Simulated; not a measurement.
## Atomic calculation, with input and output: Th³⁺

System: the thorium ion Th³⁺ in the configuration [Rn] 5f1 (high spin).
Method: scalar-relativistic Kohn-Sham, BLYP, spin-polarised, spherical densities, finite nucleus (the in-house radial solver).

The input:
```
Z 90
configuration [Rn] 5f1 7s0 6d0
relativity scalar-relativistic
functional b88,lyp
spin polarised
nucleus finite rms 5.7848 fm
c 137.035999084
```

Energies in input and log are in hartree, lengths in bohr (the nuclear radius in fm).

Hardware: 1 CPU thread, shared host.

Output:
```
1s      1   1.0000       -4040.12643281
2s      1   1.0000        -749.81652394
2p      1   3.0000        -628.07933952
3s      1   1.0000        -188.41151950
3p      1   3.0000        -154.40110785
3d      1   5.0000        -123.77604786
4s      1   1.0000         -47.83916266
4p      1   3.0000         -36.71281355
4d      1   5.0000         -25.13906039
4f      1   7.0000         -12.74574175
5s      1   1.0000         -11.04145391
5p      1   3.0000          -7.65233852
5d      1   5.0000          -4.00064396
5f      1   1.0000          -0.83575381
6s      1   1.0000          -2.39448967
6p      1   3.0000          -1.57541029
7s      1   0.0000          -0.78008485
6d      1   0.0000          -0.79358336
1s      2   1.0000       -4040.12645816
2s      2   1.0000        -749.81651928
2p      2   3.0000        -628.07933698
3s      2   1.0000        -188.40896003
3p      2   3.0000        -154.39846546
3d      2   5.0000        -123.77402138
4s      2   1.0000         -47.83739359
4p      2   3.0000         -36.71133874
4d      2   5.0000         -25.13748767
4f      2   7.0000         -12.74324022
5s      2   1.0000         -11.03246495
5p      2   3.0000          -7.63990579
5d      2   5.0000          -3.98396277
5f      2   0.0000          -0.81699227
6s      2   1.0000          -2.37408909
6p      2   3.0000          -1.55825458
7s      2   0.0000          -0.77494877
6d      2   0.0000          -0.78376650
Etot -26433.376792943505
Ekin 30777.816887913636
Encl -66571.67175822888
Eh 9814.561503490391
Exc -454.08342611864697
err 6.030059911785704e-10
it 16
```

Slater integrals of the outer shells (hartree):

```
 integral   value
F0(5f,5f)  0.5768
F2(5f,5f)  0.2824
F4(5f,5f)  0.1818
F6(5f,5f)  0.1324
F0(5f,6p)  0.5142
F2(5f,6p)  0.2458
G2(5f,6p)  0.1876
G4(5f,6p)  0.1348
```

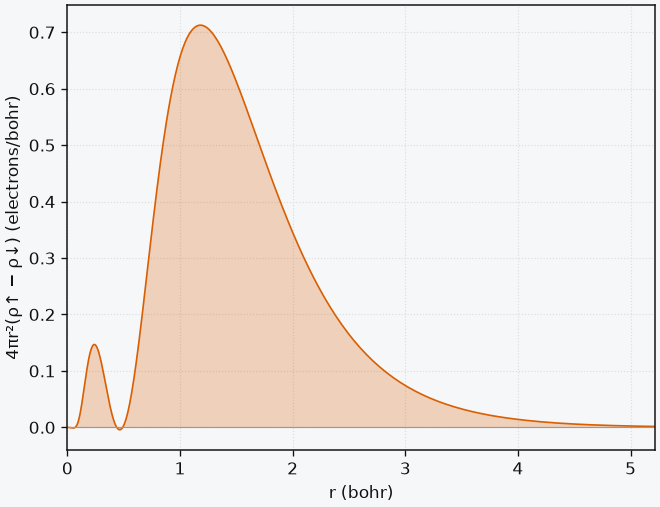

The radial spin density. The curve integrates to 1 unpaired electron, held by 5f (+1). Its largest value, 0.713 electrons/bohr, lies near r = 1.2 bohr. Regions of the opposite sign are negligible.

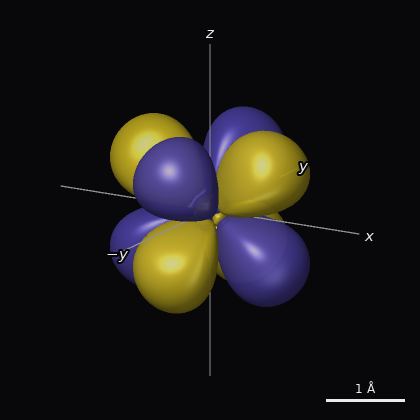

The 5f(z(x²−y²)) orbital of up spin. The radial function comes from the spherical calculation and is multiplied by a real spherical harmonic; the overall sign is chosen so that the largest lobe of P(r) is positive; at the scalar-relativistic level it is the large component. The surface of constant |ψ| that holds about 90 % of the electron is drawn, yellow where ψ is positive and blue where it is negative. It has the plane xy and two diagonal planes as nodes and 1 radial node, at r = 0.461 bohr. The outermost maximum of P² lies at 1.17 bohr, ⟨r⟩ = 1.58 bohr, 90 % of the charge lies within 2.56 bohr, and the eigenvalue is −22.7 eV, with 1 electron in the shell for this spin.

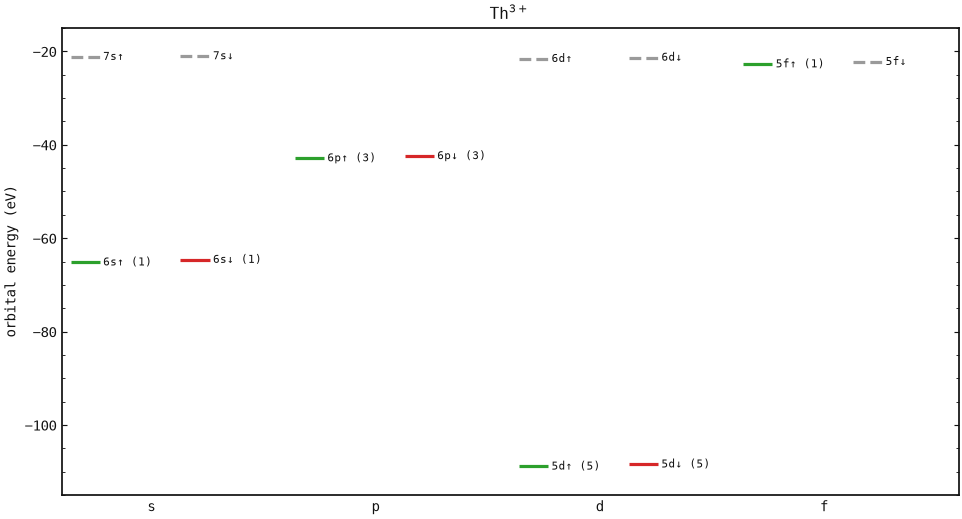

The outer levels are drawn by angular momentum (occupations in brackets, up spins at the left of each column and down spins at the right, empty levels dashed). The highest occupied level is 5f up at −22.7 eV. The highest 3 occupied levels, from the top down, are 5f up (−22.7 eV), 6p down (−42.4 eV), 6p up (−42.9 eV). The lowest empty level drawn is 5f down at −22.2 eV. The largest exchange splitting (down less up) among the shells drawn in both spins is that of 6s, 0.555 eV.

Key numbers:

- outcome: converged
- total energy: −26433.3768 hartree
- kinetic energy: 30777.8169 hartree
- electron–nucleus energy: −66571.6718 hartree
- Hartree energy: 9814.5615 hartree
- exchange–correlation energy: −454.083426 hartree
- radius at density 0.001 e/bohr³: 3.69 bohr
- SCF iterations: 16

Timing: the run behind this took 0.35 s on one thread (processor not recorded).
